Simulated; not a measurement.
# Charge states of V_Br(1) in SrBr₂

A Br vacancy (V_Br(1)) in SrBr₂ (Pnma), in a supercell of 72 atoms. The total energies were computed with PBEsol. The number in brackets tells inequivalent sites apart, in the order of the run's input. Formation energies are given under Sr-rich conditions. The solid line is the lowest formation energy, dotted lines continue each charge state, and the slope is the charge.

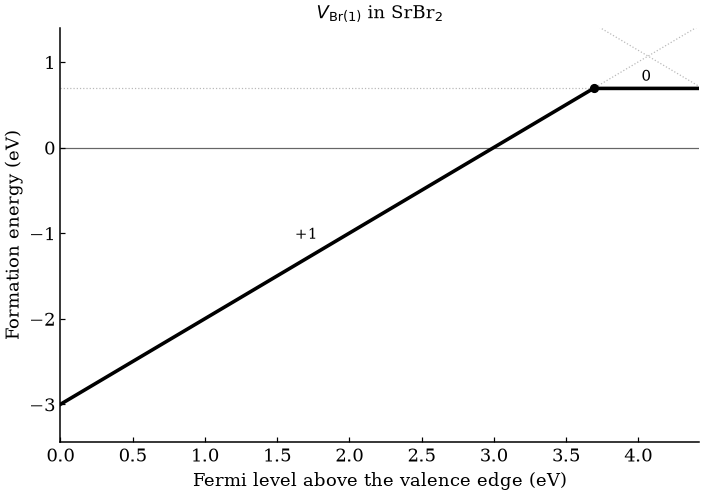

## Exercises

1. Which charge state is the lowest with the Fermi level 3.5 eV above the valence edge, and what does the defect cost there?
2. Where is the level ε(+1/0)?
3. Does it act as a donor or an acceptor when the Fermi level is in the middle of the gap?

## Answers

1. +1, at 0.50 eV.
2. 3.69 eV above the valence edge, which is 0.73 eV below the conduction edge.
3. As a donor: it is positively charged.

Where a line runs below zero the crystal would take up the defect until the Fermi level has moved. Charge states from +1 to −1 were run. The corrections for finite cell size reach 0.30 eV. The gap of 4.42 eV is that of PBEsol, which is as a rule too small; with a hybrid functional levels can move by an eV or more too. Whether SrBr₂ takes this structure at room conditions isn't tested here. Each limit is set by that element alone; where another compound of these elements is stable, the true range is narrower.

Measured cost of this study's runs, whether or not they are used above, all on 4 threads of Arm Neoverse V1, shared host:

| run | level | formula | atoms | charge | k-mesh | cutoff | runs | wall time |
| --- | --- | --- | --- | --- | --- | --- | --- | --- |
| relaxation of atoms | PBEsol | Sr24Br47 | 71 | -1 | 1×1×1 | 420 eV | 1 | 4.5 min |
| relaxation of atoms | PBEsol, spin-polarised | Sr24Br47 | 71 | 0 | 1×1×1 | 420 eV | 1 | 7 min |
| relaxation of atoms | PBEsol | Sr24Br47 | 71 | +1 | 1×1×1 | 420 eV | 1 | 4.5 min |
| relaxation of atoms | PBEsol, spin-polarised | Sr24Br47 | 71 | -1 | 1×1×1 | 420 eV | 1 | 16 min |
| relaxation of atoms and bands | PBEsol | SrBr2 | 12 | 0 | 1×3×2 | 420 eV | 1 | 1.8 min |
| SCF, from a saved state | PBEsol | Sr24Br47 | 71 | -1 | 2×2×2 | 420 eV | 1 | 6 min |
| SCF, from a saved state | PBEsol, spin-polarised | Sr24Br47 | 71 | 0 | 2×2×2 | 420 eV | 3 | 12 to 15 min each |
| SCF and fields at the nuclei, from a saved state | PBEsol, spin-polarised | Sr24Br47 | 71 | 0 | 2×2×2 | 420 eV | 1 | 11 min |
| SCF, from a saved state | PBEsol | Sr24Br47 | 71 | +1 | 2×2×2 | 420 eV | 1 | 5.9 min |
| SCF and fields at the nuclei, from a saved state | PBEsol, spin-polarised | Sr24Br47 | 71 | -1 | 2×2×2 | 420 eV | 1 | 17 min |
| SCF and bands | PBEsol | SrBr2 | 12 | 0 | 2×6×4 | 420 eV | 1 | 52 s |
| place-levels (post-processing) | PBEsol | Sr24Br47 | 71 | 0 | – | – | 1 | 0.53 s |

Each time is that of one step. Some steps read the files of earlier runs, which need not all be listed here.
